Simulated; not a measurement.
# BN: how the gap follows the volume

BN, orthorhombic, space group Fmm2 (No. 42); a = 2.501 Å, b = 6.958 Å and c = 4.328 Å. The volume was set and the cell shape and atoms relaxed; bands by the unnamed code with r²SCAN. The gap is that between the band edges, searched over the whole zone.

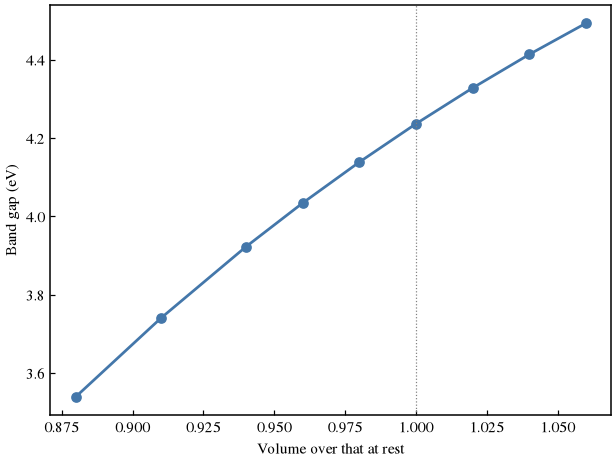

Around the cell at rest the gap widens as the crystal expands: dE_g/d(ln V) is 4.7 eV, or −243 meV/GPa. The gap itself is probably too small, as r²SCAN gaps mostly are. BN normally takes another structure (P6₃/mmc).

Values given without a source come from calculations.

Measured cost of this study's runs, whether or not they are used above (unnamed code, r2SCAN, BN, 2 atoms, k-mesh 8×8×8, cutoff 600 eV), all on 4 threads of Arm Neoverse V1, shared host:

| run | dense mesh | runs | wall time |
| --- | --- | --- | --- |
| SCF | – | 1 | 2.4 s |
| cell relaxation | – | 11 | 4.7 to 15 s each |
| SCF, dense-mesh levels and bands, from a saved state | 8×8×8 | 9 | 2.8 to 3.4 s each |
| SCF and states at listed k-points, from a saved state | – | 24 | 1.8 to 4 s each |

Each time is that of one step. Some steps read the files of earlier runs, which need not all be listed here.
